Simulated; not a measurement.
## Single-point calculation of NbVS₃

- system: NbVS₃ (Pm-3m, 5 atoms in the cell)
- method: DFT PBE, scalar-relativistic, plane waves, PAW, spin-polarised

The structure was made by a generator, so it may or may not be a known phase. Figures and captions count atoms from 1; the log counts them from 0 in places.

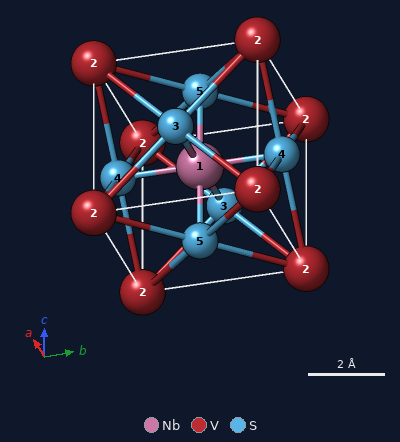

Figure 1. The input geometry (ball-and-stick view of the cell of the calculation, seen at an oblique angle; atoms are numbered from 1 in the order of the input). An atom can appear more than once, as a periodic image.

### Results in brief

```tsv
quantity	value
outcome	converged
space group (tolerance 0.01 Å)	Pm-3m (221)
electrons treated	44
free energy	−10170.1390 eV
Fermi energy	10.614 eV
gap on the k-point mesh	none (metallic)
net moment of the cell	3.62 μB
integrated absolute moment	4.03 μB
pressure	19.30 GPa
largest force (length of the vector)	under 0.001 eV/Å
hardware	1 thread of AMD EPYC (Zen 5), 192 GiB of memory available, shared host
wall time	3.4 s
peak memory	0.43 GiB
```

The cell is under a pressure of 19.3 GPa at this level, so it is not at its equilibrium volume.

### Input file
```yaml
crystal:
  lattice:
    - [4.53087619, 0.0, 0.0]
    - [0.0, 4.53087619, 0.0]
    - [0.0, 0.0, 4.53087619]
  atoms:
    - { symbol: Nb, position: [0.5, 0.5, 0.5] }
    - { symbol: V, position: [0.0, 0.0, 0.0], spin: 2.0 }
    - { symbol: S, position: [0.0, 0.5, 0.5] }
    - { symbol: S, position: [0.5, 0.0, 0.5] }
    - { symbol: S, position: [0.5, 0.5, 0.0] }
basis:
  ecutwfc: 420
kpoints:
  mp_grid: { grid: [4, 4, 4] }
hamiltonian:
  xc: pbe
scf:
  occupations: { method: gaussian, width: 0.1 }
  lower_state_search: "off"
output:
  forces: true
  stress: true
  eigenvalues: true
  populations: true
magnetization:
  spin_polarized: true
```

Run as:
```bash
dft run input.yaml --threads 1 --pin off --max-ram 2560MiB --backend cpu --events-out ev --progress --plain --runs-dir out
```

### Output
```
Engine: dft, x86_64-unknown-linux-gnu
Pseudopotentials: kind: paw
Pseudopotential: Nb, paw, valence charge 13, recommended cutoff 420 eV (normal), Nb.paw
Pseudopotential: V, paw, valence charge 13, recommended cutoff 420 eV (normal), V.paw
Pseudopotential: S, paw, valence charge 6, recommended cutoff 420 eV (normal), S.paw
Functional definition: PBE
  parameter kappa = 0.804
  parameter beta = 0.06672455060314922
  exchange = pbe_x(kappa = kappa, mu = beta*pi^2/3)
  correlation = pbe_c(beta = beta)
Crystal: 5 atoms, lattice volume = 93.014 Å³
Basis set: ecut = 420 eV, 1839 PW (Γ), exchange–correlation on 64×64×64 points (8 copies of the dense FFT grid, shifted against one another)
Bands: 28, of which v1, the nominal top of the filled ones, is band 22 counted from 1 (21 counted from 0)
Symmetry: 48 space group operations
Space group: Pm-3m (ITA 221), of the structure as read, at distance tolerance 4.5e-5 Å
Magnetic group: BNS 221.92 (UNI 1594), of the structure as read, at distance tolerance 4.5e-5 Å
k-points: 10 of 64
Non-local potential: Nb, projectors of the file, l = 0: 3, l = 1: 2, l = 2: 2, l = 3: 1
Non-local potential: V, projectors of the file, l = 0: 3, l = 1: 2, l = 2: 3, l = 3: 1
Non-local potential: S, projectors of the file, l = 0: 2, l = 1: 2, l = 2: 2
PAW form: soft (Blöchl's): semilocal exchange-correlation on the pseudo side does not see the compensation charge
PAW one-centre angular grid: Nb, 590 points (default); XC on 64 Gauss nodes
PAW one-centre angular grid: V, 590 points (default); XC on 64 Gauss nodes
PAW one-centre angular grid: S, 110 points (default); XC on 64 Gauss nodes
Initial density: superposition of atomic densities (chi_scale 0.1, normalization cell, long waves kept (reshape's long-wave potential 0.00 eV rms))
Starting moments: Σ|m| = 2 μB on 1 of 5 sites
Initial wavefunctions: pseudopotential atomic-orbital guess
Functional: x = pbe(κ = 0.804, μ = 0.2195149727645171), c = pbe(β = 0.06672455060314922)
SCF iter   1: F=—  HF=-10171.952179 eV  |F-HF|=—  |Δ(HF+E_count)|=         —  Δρ=1.26e-1 (↑1.26e-1 ↓2.62e-2)  dr2=2.24e1  dr2_m=3.29e0  M=3.971 μB ∫|m|=4.269 μB  β_m=1.00  ethr=3.10e-3  ⟨swp⟩=6.0  Hψ=4956  notcnv=0  defer=1
automatic band count: the SCF goes on with 33 bands, as 28 were too few: the levels above may hold too much charge
preconditioner: auto → Kerker (q_TF=auto, 2.408 Å⁻¹)  [metal: Δε(μ)=0.017 eV  Ē_g=8.238 eV  σ=0.100 eV  W_gap=0.10  n_scr=26 (ndim 8)  ℏωp=20.4 eV  f_vac=0.000  D(μ)=4.11/eV (n_scr^D=32)]
spin=Collinear: Kerker preconditioning applied to the charge; magnetization (m = ρ↑ − ρ↓) channel mixes plain (no charge-response kernel on spin).
SCF iter   2: F=—  HF=-10169.846599 eV  |F-HF|=—  |Δ(HF+E_count)|=    2.11e0  Δρ=3.87e-2 (↑3.87e-2 ↓2.36e-2)  dr2=1.23e0  dr2_m=5.90e-1  M=3.601 μB ∫|m|=3.723 μB  β_m=0.30  ethr=3.10e-3  ⟨swp⟩=2.9  Hψ=1497  notcnv=0  defer=59
SCF iter   3: F=—  HF=-10169.980509 eV  |F-HF|=—  |Δ(HF+E_count)|=   1.34e-1  Δρ=1.74e-2 (↑1.38e-2 ↓1.74e-2)  dr2=4.91e-1  dr2_m=7.82e-2  M=3.625 μB ∫|m|=3.891 μB  β_m=1.00  ethr=2.80e-3  ⟨swp⟩=2.0  Hψ=838  notcnv=0  defer=50
SCF iter   4: F=—  HF=-10170.186608 eV  |F-HF|=—  |Δ(HF+E_count)|=   2.06e-1  Δρ=2.68e-2 (↑2.68e-2 ↓4.24e-3)  dr2=1.50e0  dr2_m=1.54e-1  M=3.586 μB ∫|m|=3.798 μB  β_m=0.30  ethr=1.12e-3  ⟨swp⟩=2.0  Hψ=1056  notcnv=0  defer=51
SCF iter   5: F=—  HF=-10170.206390 eV  |F-HF|=—  |Δ(HF+E_count)|=   1.98e-2  Δρ=2.27e-2 (↑2.27e-2 ↓4.84e-3)  dr2=1.42e0  dr2_m=7.85e-2  M=3.608 μB ∫|m|=3.825 μB  β_m=0.30  ethr=1.12e-3  ⟨swp⟩=1.0  Hψ=747  notcnv=0  defer=51
SCF iter   6: F=—  HF=-10170.220961 eV  |F-HF|=—  |Δ(HF+E_count)|=   1.46e-2  Δρ=2.71e-2 (↑2.71e-2 ↓2.38e-3)  dr2=9.80e-1  dr2_m=1.53e-1  M=3.628 μB ∫|m|=4.194 μB  β_m=1.00  ethr=1.12e-3  ⟨swp⟩=2.5  Hψ=1032  notcnv=0  defer=51
SCF iter   7: F=—  HF=-10170.102937 eV  |F-HF|=—  |Δ(HF+E_count)|=   1.18e-1  Δρ=7.05e-3 (↑2.13e-3 ↓7.05e-3)  dr2=5.48e-2  dr2_m=1.41e-2  M=3.625 μB ∫|m|=4.061 μB  β_m=0.30  ethr=1.12e-3  ⟨swp⟩=2.0  Hψ=992  notcnv=0  defer=54
SCF iter   8: F=—  HF=-10170.123678 eV  |F-HF|=—  |Δ(HF+E_count)|=   2.07e-2  Δρ=7.75e-3 (↑7.75e-3 ↓4.79e-3)  dr2=1.90e-2  dr2_m=3.14e-2  M=3.625 μB ∫|m|=3.999 μB  β_m=0.30  ethr=1.25e-4  ⟨swp⟩=2.0  Hψ=1158  notcnv=0  defer=54
Mixer restart at iter 8: flushing history
spin-set hold released at iteration 8 (site moments contracting): the magnetisation degrees of freedom join the quasi-Newton model from the next iteration; the mixer history was flushed
SCF iter   9: F=—  HF=-10170.130198 eV  |F-HF|=—  |Δ(HF+E_count)|=   6.52e-3  Δρ=3.41e-3 (↑2.59e-3 ↓3.41e-3)  dr2=6.42e-3  dr2_m=7.05e-3  M=3.625 μB ∫|m|=4.024 μB  β_m=0.39  ethr=4.32e-5  ⟨swp⟩=2.0  Hψ=738  notcnv=0  defer=54
SCF iter  10: F=—  HF=-10170.135895 eV  |F-HF|=—  |Δ(HF+E_count)|=   5.70e-3  Δρ=3.81e-3 (↑3.81e-3 ↓1.98e-3)  dr2=4.45e-3  dr2_m=7.04e-3  M=3.625 μB ∫|m|=4.013 μB  β_m=0.52  ethr=1.46e-5  ⟨swp⟩=1.4  Hψ=630  notcnv=0  defer=54
SCF iter  11: F=—  HF=-10170.138805 eV  |F-HF|=—  |Δ(HF+E_count)|=   2.91e-3  Δρ=9.12e-4 (↑9.12e-4 ↓4.46e-4)  dr2=4.81e-4  dr2_m=3.79e-4  M=3.625 μB ∫|m|=4.022 μB  β_m=0.63  ethr=1.01e-5  ⟨swp⟩=1.5  Hψ=686  notcnv=0  defer=54
SCF iter  12: F=—  HF=-10170.138991 eV  |F-HF|=—  |Δ(HF+E_count)|=   1.86e-4  Δρ=2.84e-4 (↑2.84e-4 ↓7.23e-5)  dr2=1.52e-4  dr2_m=1.83e-5  M=3.625 μB ∫|m|=4.024 μB  β_m=0.82  ethr=1.09e-6  ⟨swp⟩=1.0  Hψ=643  notcnv=0  defer=54
SCF iter  13: F=—  HF=-10170.139013 eV  |F-HF|=—  |Δ(HF+E_count)|=   2.21e-5  Δρ=1.58e-4 (↑1.58e-4 ↓1.95e-5)  dr2=3.61e-5  dr2_m=5.08e-6  M=3.625 μB ∫|m|=4.027 μB  β_m=0.91  ethr=3.46e-7  ⟨swp⟩=1.7  Hψ=631  notcnv=0  defer=54
SCF iter  14: F=—  HF=-10170.138987 eV  |F-HF|=—  |Δ(HF+E_count)|=   2.56e-5  Δρ=2.30e-5 (↑2.30e-5 ↓5.42e-6)  dr2=4.67e-7  dr2_m=1.02e-7  M=3.625 μB ∫|m|=4.026 μB  β_m=0.95  ethr=8.20e-8  ⟨swp⟩=1.2  Hψ=667  notcnv=0  defer=54
iter 15 met the thresholds in force, and the SCF goes on: an eigenvalue changes by 0.53 meV, over its tolerance of 0.50 meV (output.eigenvalues, Limitations)
SCF iter  15: F=-10170.138988 eV  HF=-10170.138988 eV  |F-HF|=8.92e-9  |Δ(HF+E_count)|=   2.53e-7  Δρ=6.90e-6 (↑6.90e-6 ↓1.24e-6)  dr2=3.51e-8  dr2_m=8.41e-9  M=3.625 μB ∫|m|=4.026 μB  β_m=0.98  ethr=2.27e-10  ⟨swp⟩=8.1  Hψ=3077  notcnv=0
SCF iter  16: F=-10170.138988 eV  HF=-10170.138988 eV  |F-HF|=1.15e-9  |Δ(HF+E_count)|=   1.89e-8  Δρ=2.16e-6 (↑2.16e-6 ↓4.85e-7)  dr2=3.70e-9  dr2_m=8.76e-10  M=3.625 μB ∫|m|=4.026 μB  ethr=7.97e-11  ⟨swp⟩=1.9  Hψ=1815  notcnv=0
SCF 1 converged in 16 iterations: F = -10170.138988 eV  dr2 = 3.70e-9
  greatest PAW one-centre occupation: 1.000 electrons in one spin orbital (limit 2), on the V atom at site 1 (counted from 0), in its partial waves of l = 1
```

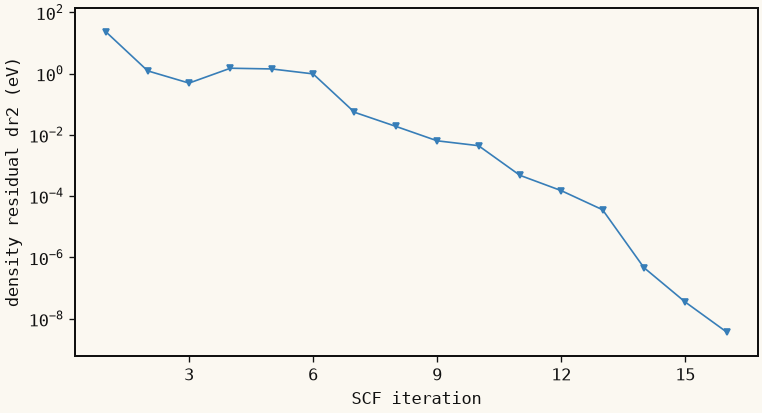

Figure 2. Convergence of the self-consistent field: density residual dr2 against the SCF iteration. The residual comes down, with one marked jump up, by a factor of about 3, at step 4.

```
SCF converged after 16 iterations
an eigenvalue changed by more than its tolerance at an iteration that met the thresholds in force, so the SCF went on 1 time: the last check found none over its tolerance
Magnetization: 3.6250 μB (23.8125 up, 20.1875 down)
Absolute magnetization: 4.0258 μB (∫|ρ↑−ρ↓|, with the PAW one-centre terms)
Spin contamination: 0.1135 ħ² per cell (⟨S²⟩ above its minimum at these occupations)
Per-site moments (μB) at R_I (Å): [(0.1717097358439196, 0.9344932141875), (3.177252050479957, 1.3215729774495881), (-0.04821449067821985, 0.9344932141875), (-0.04821449067821988, 0.9344932141875), (-0.04821449067822029, 0.9344932141875)]
Free energy (F): -10170.138988 eV
Harris-Foulkes:  -10170.138988 eV  (|F-HF|=1.15e-9)
Internal energy: -10170.105397 eV  (E = F + TS)
E sigma→0 (E₀):  -10170.122192 eV
Entropy (-TS):   -0.033591 eV (-6.718 meV/atom)
Fermi energy:    10.614338 eV
--- Per-component energies (eV) ---
  E_band       = -344.124425
  E_kinetic    = 1065.938784
  E_local      = -2725.709493  (includes V_loc(G=0)·N_el)
  E_nonlocal   = 169.105450
  E_hartree    = 1060.181288
  E_xc         = -599.801334
  E_vxc        = -643.789211  (∫ρ·V_xc dr)
  E_paw        = -5993.756558  (= ΣΔE_a)
  E_vpaw       = -330.031248  (= ΣTr[D̂ρ^β])
  E_aug_tail   = 0.000279  (compensation charges beyond the density's cutoff)
  E_ewald      = -3146.063815
  E_smearing   = -0.033591  (= −TS)
  E_closure    = -0.000000  (closes the sum)
  Σ components = -10170.138988   (vs F -10170.138988, Δ=0.00e0)
--- Forces (eV/Å), atoms counted from 1 ---
  atom   1  Nb     0.00000000    -0.00000000     0.00000000
  atom   2  V     -0.00000000     0.00000000    -0.00000000
  atom   3  S      0.00000000    -0.00000000    -0.00000000
  atom   4  S      0.00000000    -0.00000000     0.00000000
  atom   5  S     -0.00000000    -0.00000000     0.00000000
  max |Σ_I F_I| component: 5.09e-29 eV/Å
--- Stress (GPa, compression-positive) ---
       19.300374      -0.000000      -0.000000
        0.000000      19.300374       0.000000
        0.000000       0.000000      19.300374
  P = ⅓ Tr σ = 19.3004 GPa (193.004 kbar)
--- Band table (eV; the first three rows and the last of 20) ---
  k-point 0 ↑: bands = ["-54.3742", "-45.2072", "-28.2815", "-28.2815", "-28.2815", "-21.5118", "-21.5118", "-21.5118", "-4.2968", "-2.6624", "-2.6624", "5.7029", "5.7029", "5.7029", "8.3822", "8.3822", "8.3822", "8.6549", "8.6549", "8.6549", "9.4957", "9.4957", "9.4957", "9.7477", "9.7477", "10.4230", "10.4230", "10.4230", "10.5748", "12.3243", "12.3243", "16.7231", "16.7231"]
  k-point 1 ↑: bands = ["-54.3741", "-45.2068", "-28.2820", "-28.2814", "-28.2814", "-21.5303", "-21.5112", "-21.5112", "-4.0214", "-2.6340", "-2.5252", "4.9195", "5.7481", "5.7481", "6.9704", "6.9704", "7.3935", "7.6237", "8.7838", "9.1161", "9.1161", "10.0115", "10.2729", "10.4906", "10.5081", "10.5081", "11.2247", "11.2247", "11.8156", "12.2741", "13.9598", "16.1605", "17.4443"]
  k-point 2 ↑: bands = ["-54.3741", "-45.2064", "-28.2825", "-28.2814", "-28.2814", "-21.5488", "-21.5107", "-21.5107", "-3.7369", "-2.6050", "-2.3402", "4.1894", "5.9209", "5.9209", "6.2110", "6.2408", "6.2408", "7.1517", "8.9466", "9.0348", "9.0348", "10.0883", "10.2536", "10.9482", "11.0483", "11.0483", "12.2045", "12.5211", "12.5211", "13.2688", "14.0875", "15.6947", "16.4827"]
  k-point 9 ↓: bands = ["-51.3816", "-45.0423", "-25.3095", "-25.3095", "-25.3095", "-21.3624", "-21.3624", "-21.3624", "-2.1725", "-2.1725", "-2.1725", "3.6960", "4.1619", "4.1619", "4.1619", "4.5156", "4.5156", "10.1118", "10.1118", "10.1118", "11.3560", "12.7799", "12.7799", "12.7799", "13.0327", "13.0327", "13.0327", "13.1357", "13.1357", "17.5571", "17.5571", "17.5571", "18.7503"]
--- Löwdin populations: 5 sites ---
  site symbol       q [e]    m [muB]
     0     Nb     12.8830     0.3041
     1      V     12.1371     3.5306
     2      S      6.2405    -0.0886
     3      S      6.2405    -0.0886
     4      S      6.2405    -0.0886
  spilling = 0.005874 (of n_electrons = 44.000000)
```

### File populations.tsv
```
# site	symbol	l	j	q_up	q_dn
# orbitals = lowdin
# n_electrons = 44.000000
# spilling = 0.005874
0	Nb	0_4S	-	0.962098	0.961929
0	Nb	0_5S	-	0.296724	0.291532
0	Nb	1_4P	-	2.989821	2.989313
0	Nb	2_4D	-	2.344906	2.046707
1	V	0_3S	-	0.999131	0.999198
1	V	0_4S	-	0.230345	0.126230
1	V	1_3P	-	2.999134	2.998925
1	V	2_3D	-	3.605233	0.178930
2	S	0_3S	-	0.844447	0.840927
2	S	1_3P	-	2.231512	2.323582
3	S	0_3S	-	0.844447	0.840927
3	S	1_3P	-	2.231512	2.323582
4	S	0_3S	-	0.844447	0.840927
4	S	1_3P	-	2.231512	2.323582
```

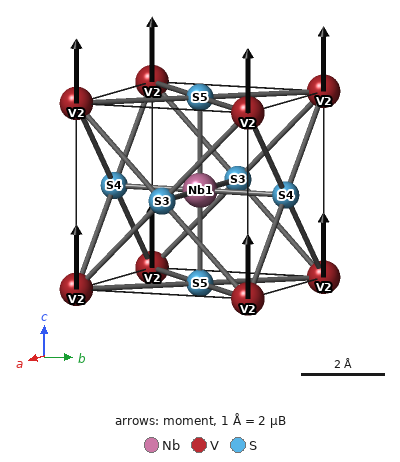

Figure 3. Magnetic moments of the sites as black arrows (ball-and-stick view of the cell of the calculation, seen slightly off an axis; atoms are numbered from 1 in the order of the input); small moments hardly show. The run is collinear, so the axis drawn is arbitrary. Site moments: V2 (3.18 μB); Nb1 (0.17 μB). They are counted near the atoms and needn't add up to the moment of the cell.
